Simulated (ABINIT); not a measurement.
# Bands of PbI₂ along high-symmetry lines

PbI₂ in the trigonal space group P3̄m1, with a = 4.555 Å and c = 6.977 Å. The bands below were calculated in ABINIT with the PBE functional (a plane-wave cutoff of 925 eV). Dots are the computed points. Zero is the top of the valence band.

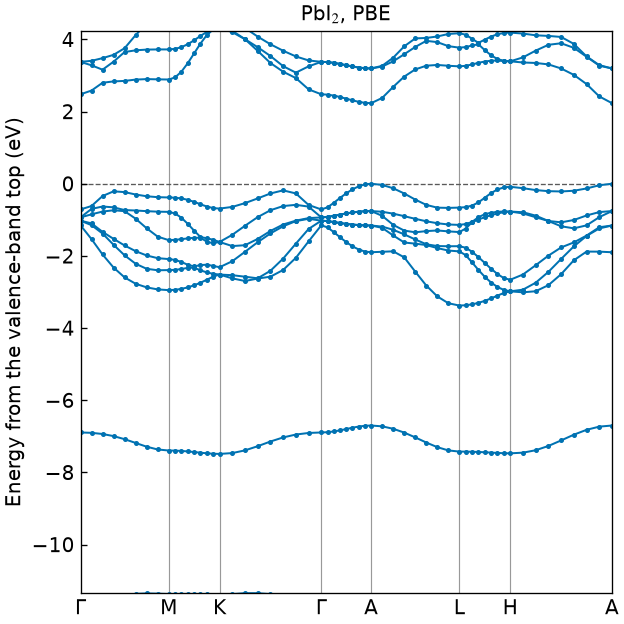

Both band edges lie at A on this path. The gap is 2.23 eV and direct on this path, to within 0.01 eV. The top valence bands (6 of them) reach down to −3.4 eV. A gap of 3.3 eV parts them from the next set. PBE as a rule gives too small a gap, so the measured one is probably larger. No spin–orbit coupling is included, which for Pb and I changes the bands noticeably.

| point | highest filled (eV) | lowest empty (eV) | difference (eV) |
| --- | --- | --- | --- |
| Γ | −0.71 | 2.48 | 3.19 |
| M | −0.38 | 2.89 | 3.27 |
| K | −0.69 | 4.32 | 5.01 |
| A | 0.00 | 2.23 | 2.23 |
| L | −0.66 | 3.25 | 3.91 |
| H | −0.08 | 3.39 | 3.48 |

Some of these levels lie outside the frame of the plot.

Measured cost of this study's runs, whether or not they are used above (ABINIT, PBE, PbI2, 3 atoms, cutoff 34 Ha), all on 4 MPI ranks of Arm Neoverse V1, shared host:

| run | k-mesh | wall time |
| --- | --- | --- |
| SCF | 6×6×4 | 1.9 min |
| bands | – | 2.3 min |

Each time is that of one step. Some steps read the files of earlier runs, which need not all be listed here.
